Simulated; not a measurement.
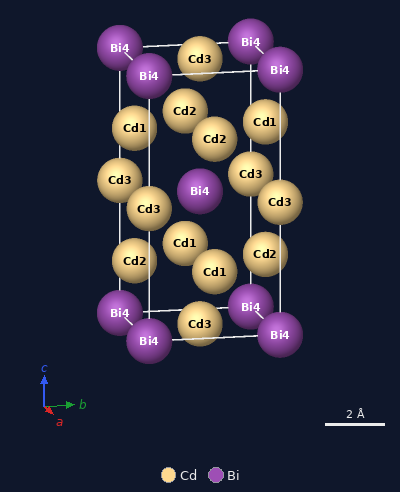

Figure 1. The structure as given in the input (spheres-only view of the cell 2 times as large as that of the calculation, set on its symmetry axes, seen slightly off an axis; atoms are numbered from 1 in the order of the input).

## Single-point calculation of Cd$_{3}$Bi

System: Cd$_{3}$Bi (I4/mmm, 4 atoms in the cell).
Method: DFT LDA, scalar-relativistic, plane waves, PAW, spin-polarised.

The structure derives from a Materials Project entry. It belongs to a series of runs on one base structure; here: input drawn at random. Figures and captions count atoms from 1; the log counts them from 0 in places.

## The input
```yaml
crystal:
  lattice:
    - [-2.31278659, 2.31278659, 4.67942609]
    - [2.31278659, -2.31278659, 4.67942609]
    - [2.31278659, 2.31278659, -4.67942609]
  atoms:
    - { symbol: Cd, position: [0.75, 0.25, 0.5] }
    - { symbol: Cd, position: [0.25, 0.75, 0.5] }
    - { symbol: Cd, position: [0.5, 0.5, 0.0] }
    - { symbol: Bi, position: [0.0, 0.0, 0.0] }
basis:
  ecutwfc: 420
kpoints:
  mp_grid: { kspacing: 0.57 }
hamiltonian:
  xc: pw92
scf:
  occupations: { method: gaussian, width: 0.1 }
output:
  forces: true
  stress: true
  eigenvalues: true
magnetization:
  spin_polarized: true
```

Command:
```bash
dft run input.yaml --threads 1 --pin off --max-ram 1331MiB --backend cpu --events-out ev --progress --plain --runs-dir out
```

## The program's output
```
Engine: dft, x86_64-unknown-linux-gnu
Pseudopotentials: kind: paw
Pseudopotential: Cd, paw, valence charge 20, recommended cutoff 420 eV (normal), Cd.paw
Pseudopotential: Bi, paw, valence charge 15, recommended cutoff 420 eV (normal), Bi.paw
Functional definition: SPW92
  exchange = slater_x
  correlation = pw_c
Crystal: 4 atoms, lattice volume = 100.121 Å³
Basis set: ecut = 420 eV, 1975 PW (Γ)
Bands: 45, of which v1, the nominal top of the filled ones, is band 38 counted from 1 (37 counted from 0)
Symmetry: 16 space group operations
Space group: I4/mmm (ITA 139), of the structure as read, at distance tolerance 4.6e-5 Å
k-points: 13 of 64
Non-local potential: Cd, projectors of the file, l = 0: 3, l = 1: 2, l = 2: 2, l = 3: 1
Non-local potential: Bi, projectors of the file, l = 0: 2, l = 1: 2, l = 2: 2, l = 3: 2
PAW form: soft (Blöchl's): semilocal exchange-correlation on the pseudo side does not see the compensation charge
PAW frozen core: Cd, regenerated for the run's functional, and the local potential with it (the file was generated under x = pbe(κ = 0.804, μ = 0.2195149727645171), c = pbe(β = 0.06672455060314922))
PAW frozen core: Bi, regenerated for the run's functional, and the local potential with it (the file was generated under x = pbe(κ = 0.804, μ = 0.2195149727645171), c = pbe(β = 0.06672455060314922))
PAW one-centre angular grid: Cd, 590 points (default); XC on 64 Gauss nodes
PAW one-centre angular grid: Bi, 590 points (default); XC on 64 Gauss nodes
Initial density: superposition of atomic densities (chi_scale 0.1, normalization cell, long waves kept (reshape's long-wave potential 0.00 eV rms))
Initial wavefunctions: pseudopotential atomic-orbital guess
Functional: x = slater, c = lda
iter 1 solved again at ethr=7.29e-4 eV; its pass at ethr=3.10e-3 eV (dr2=5.47e-1 eV) is discarded
SCF iter   1: F=—  HF=-36437.474420 eV  |F-HF|=—  |Δ(HF+E_count)|=         —  Δρ=1.77e-2 (↑1.49e-2 ↓1.77e-2)  dr2=6.14e-1  dr2_m=1.64e-1  M=2.508 μB ∫|m|=2.508 μB  ethr=7.29e-4  ⟨swp⟩=1.1  Hψ=2861  notcnv=0
Mixer restart at iter 1: flushing history
SCF iter   2: F=—  HF=-36438.942468 eV  |F-HF|=—  |Δ(HF+E_count)|=         —  Δρ=1.71e-2 (↑1.71e-2 ↓1.32e-2)  dr2=5.68e-1  dr2_m=1.32e-1  M=0.325 μB ∫|m|=0.408 μB  β_m=0.30  ethr=7.29e-4  ⟨swp⟩=2.2  Hψ=1632  notcnv=0
preconditioner: auto → Resta (q_TF=auto, 2.600 Å⁻¹)  ε∞=4.6  [insulator: Δε(μ)=0.132 eV  Ē_g=14.033 eV  σ=0.100 eV  W_gap=0.54  n_scr=30 (ndim 8)  ℏωp=26.5 eV  f_vac=0.000  D(μ)=1.37/eV (n_scr^D=10)  ε∞_Penn≈4.6]
spin=Collinear: Resta preconditioning applied to the charge; magnetization (m = ρ↑ − ρ↓) channel mixes plain (no charge-response kernel on spin).
SCF iter   3: F=—  HF=-36438.935407 eV  |F-HF|=—  |Δ(HF+E_count)|=   7.06e-3  Δρ=1.19e-2 (↑1.19e-2 ↓9.74e-3)  dr2=2.64e-1  dr2_m=6.98e-2  M=0.245 μB ∫|m|=0.315 μB  β_m=0.62  ethr=7.29e-4  ⟨swp⟩=1.9  Hψ=1401  notcnv=0  defer=31
preconditioner: auto → Kerker (q_TF=auto, 2.600 Å⁻¹)  [metal: Δε(μ)=0.082 eV  Ē_g=14.149 eV  σ=0.100 eV  W_gap=0.43  n_scr=30 (ndim 8)  ℏωp=26.5 eV  f_vac=0.000  D(μ)=1.14/eV (n_scr^D=2)]
spin=Collinear: Kerker preconditioning applied to the charge; magnetization (m = ρ↑ − ρ↓) channel mixes plain (no charge-response kernel on spin).
SCF iter   4: F=—  HF=-36438.969544 eV  |F-HF|=—  |Δ(HF+E_count)|=   3.41e-2  Δρ=1.97e-3 (↑1.97e-3 ↓1.76e-3)  dr2=6.55e-3  dr2_m=1.36e-3  M=0.051 μB ∫|m|=0.064 μB  β_m=0.78  ethr=3.52e-4  ⟨swp⟩=2.1  Hψ=1977  notcnv=0  defer=32
Mixer restart at iter 4: flushing history
SCF iter   5: F=—  HF=-36438.971368 eV  |F-HF|=—  |Δ(HF+E_count)|=         —  Δρ=3.73e-4 (↑3.73e-4 ↓3.73e-4)  dr2=4.59e-4  dr2_m=0.00e0  M=0.000 μB ∫|m|=0.000 μB  β_m=0.78  ethr=8.73e-6  ⟨swp⟩=5.8  Hψ=1428  notcnv=0  defer=4
SCF iter   6: F=—  HF=-36438.971362 eV  |F-HF|=—  |Δ(HF+E_count)|=   6.21e-6  Δρ=1.65e-4 (↑1.65e-4 ↓1.65e-4)  dr2=1.30e-4  dr2_m=0.00e0  M=0.000 μB ∫|m|=0.000 μB  β_m=0.89  ethr=6.12e-7  ⟨swp⟩=1.0  Hψ=689  notcnv=0  defer=4
SCF iter   7: F=—  HF=-36438.971353 eV  |F-HF|=—  |Δ(HF+E_count)|=   9.22e-6  Δρ=6.28e-5 (↑6.28e-5 ↓6.28e-5)  dr2=9.42e-6  dr2_m=0.00e0  M=0.000 μB ∫|m|=0.000 μB  β_m=0.81  ethr=1.73e-7  ⟨swp⟩=2.0  Hψ=806  notcnv=0  defer=4
SCF iter   8: F=—  HF=-36438.971315 eV  |F-HF|=—  |Δ(HF+E_count)|=   3.77e-5  Δρ=8.14e-6 (↑8.14e-6 ↓8.14e-6)  dr2=3.64e-7  dr2_m=0.00e0  M=0.000 μB ∫|m|=0.000 μB  β_m=0.89  ethr=1.26e-8  ⟨swp⟩=2.0  Hψ=962  notcnv=0  defer=4
SCF iter   9: F=-36438.971315 eV  HF=-36438.971315 eV  |F-HF|=2.91e-8  |Δ(HF+E_count)|=   3.97e-8  Δρ=2.39e-6 (↑2.39e-6 ↓2.39e-6)  dr2=5.25e-8  dr2_m=0.00e0  M=0.000 μB ∫|m|=0.000 μB  ethr=1.33e-10  ⟨swp⟩=8.8  Hψ=2230  notcnv=0
SCF 1 converged in 9 iterations: F = -36438.971315 eV  dr2 = 5.25e-8
  greatest PAW one-centre occupation: 1.000 electrons in one spin orbital (limit 2), on the Cd atom at site 2 (counted from 0), in its partial waves of l = 0
```

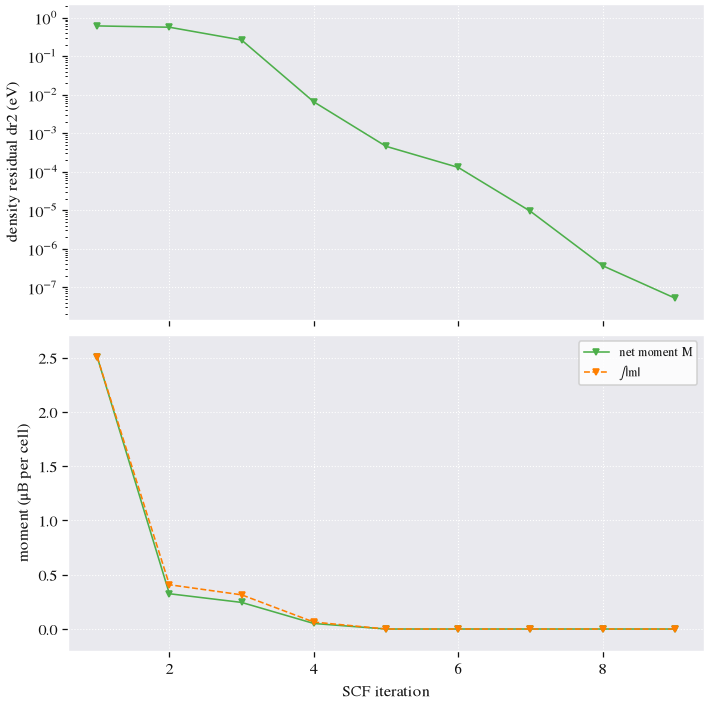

Figure 2. Convergence of the self-consistent field: density residual dr2 and magnetic moment against the SCF iteration. The residual falls at every step. The net moment goes from 2.5 to 0.0 μB per cell, and ∫|m| falls to zero.

```
SCF converged after 9 iterations
Magnetization: 0.0000 μB (37.5000 up, 37.5000 down)
Absolute magnetization: 0.0000 μB (∫|ρ↑−ρ↓|)
Spin contamination: 0.0000 ħ² per cell (⟨S²⟩ above its minimum at these occupations)
Per-site moments (μB) at R_I (Å): [(0.0, 1.349194342011707), (0.0, 1.349194342011707), (0.0, 1.349194342011707), (0.0, 1.349194342011707)]
Free energy (F): -36438.971315 eV
Harris-Foulkes:  -36438.971315 eV  (|F-HF|=2.91e-8)
Internal energy: -36438.962304 eV  (E = F + TS)
E sigma→0 (E₀):  -36438.966810 eV
Entropy (-TS):   -0.009010 eV (-2.253 meV/atom)
Fermi energy:    12.471159 eV
--- Per-component energies (eV) ---
  E_band       = -1355.973323
  E_kinetic    = 1818.547684
  E_local      = -10880.141068  (includes V_loc(G=0)·N_el)
  E_nonlocal   = 682.821869
  E_hartree    = 4871.165217
  E_xc         = -677.220102
  E_vxc        = -808.972561  (∫ρ·V_xc dr)
  E_paw        = -22192.831447  (= ΣΔE_a)
  E_vpaw       = -1910.556051  (= ΣTr[D̂ρ^β])
  E_aug_tail   = -0.000485  (compensation charges beyond the density's cutoff)
  E_ewald      = -10063.598794
  E_core_change = 2.294822  (= ΣΔE_core)
  E_smearing   = -0.009010  (= −TS)
  E_closure    = -0.000000  (closes the sum)
  Σ components = -36438.971315   (vs F -36438.971315, Δ=0.00e0)
--- Forces (eV/Å), atoms counted from 1 ---
  atom   1  Cd    -0.00000000     0.00000000     0.00000000
  atom   2  Cd     0.00000000    -0.00000000     0.00000000
  atom   3  Cd     0.00000000     0.00000000     0.00000000
  atom   4  Bi    -0.00000000     0.00000000     0.00000000
  max |Σ_I F_I| component: 2.56e-30 eV/Å
--- Stress (GPa, compression-positive) ---
       -4.411374       0.000000       0.000000
        0.000000      -4.411374       0.000000
        0.000000      -0.000000      -3.255307
  P = ⅓ Tr σ = -4.0260 GPa (-40.260 kbar)
--- Band table (eV; the first three rows and the last of 26) ---
  k-point 0 ↑: bands = ["-90.0337", "-90.0329", "-89.9131", "-51.1687", "-51.1687", "-51.1666", "-51.1649", "-51.1593", "-51.1593", "-51.0461", "-51.0424", "-51.0424", "-10.1884", "-10.1770", "-10.1770", "-10.1484", "-10.1426", "0.7366", "3.3735", "3.4741", "3.5041", "3.6383", "3.6383", "3.7542", "3.7542", "3.8960", "4.0343", "4.0590", "4.1134", "4.1831", "4.2351", "4.2351", "4.3903", "8.0702", "10.0968", "11.7004", "11.7004", "12.8934", "13.5626", "13.9488", "13.9488", "14.8159", "15.1439", "17.5853", "17.5853"]
  k-point 1 ↑: bands = ["-90.0335", "-90.0331", "-89.9131", "-51.1691", "-51.1661", "-51.1653", "-51.1643", "-51.1636", "-51.1589", "-51.0462", "-51.0425", "-51.0424", "-10.1858", "-10.1785", "-10.1775", "-10.1438", "-10.1421", "1.1041", "3.4856", "3.5771", "3.6097", "3.7316", "3.7500", "3.7540", "3.7726", "3.9049", "3.9928", "4.0528", "4.0760", "4.0777", "4.0783", "4.1090", "4.3154", "7.4478", "9.9672", "10.3787", "11.1399", "12.2264", "12.2475", "12.7358", "16.2972", "17.4771", "18.5231", "18.5316", "19.4081"]
  k-point 2 ↑: bands = ["-90.0333", "-90.0333", "-89.9131", "-51.1696", "-51.1694", "-51.1658", "-51.1656", "-51.1585", "-51.1585", "-51.0462", "-51.0425", "-51.0423", "-10.1838", "-10.1800", "-10.1781", "-10.1469", "-10.1359", "1.3063", "3.5473", "3.5853", "3.6022", "3.7435", "3.7735", "3.7783", "3.8257", "3.9175", "3.9463", "4.0351", "4.0798", "4.1542", "4.2492", "4.3029", "4.3878", "7.7436", "8.8390", "9.2708", "9.4700", "10.4266", "14.5477", "14.7014", "14.8986", "15.8076", "19.9793", "20.8556", "21.7610"]
  k-point 12 ↓: bands = ["-90.0337", "-90.0329", "-89.9131", "-51.1687", "-51.1687", "-51.1663", "-51.1648", "-51.1592", "-51.1592", "-51.0464", "-51.0424", "-51.0424", "-10.1882", "-10.1770", "-10.1770", "-10.1493", "-10.1424", "1.0602", "3.4181", "3.4484", "3.4484", "3.5301", "3.6352", "3.6386", "3.9818", "3.9818", "3.9842", "4.1523", "4.1661", "4.2995", "4.3202", "4.3202", "4.3901", "5.8896", "10.0348", "10.2768", "10.2768", "12.8249", "15.3186", "16.6760", "16.6760", "18.1051", "18.9233", "19.5510", "19.5510"]
```

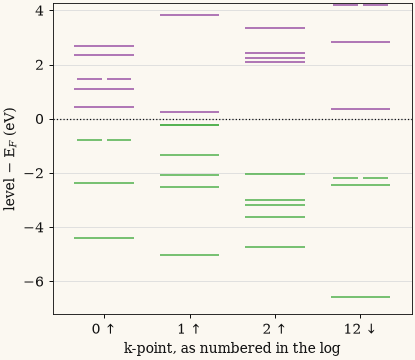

Figure 3. Kohn–Sham levels near the Fermi level (dotted) at the few k-points that the log prints; levels within 0.02 eV of each other stand side by side. The system is metallic on the full mesh.

## Results in brief

```tsv
quantity	value
outcome	converged
space group (tolerance 0.01 Å)	I4/mmm (139)
electrons treated	75
free energy	−36438.9713 eV
Fermi energy	12.471 eV
gap on the k-point mesh	none (metallic)
net moment of the cell	0.00 μB
integrated absolute moment	0.00 μB
pressure	−4.03 GPa
largest force (length of the vector)	under 0.001 eV/Å
hardware	1 thread of an x86-64 CPU, shared host
wall time	12 s
peak memory	0.42 GiB
```

## Notes

The program warns: spin is on but no starting moments are given; the state was not tested for a lower one. Spin–orbit coupling is left out, which matters for Bi.
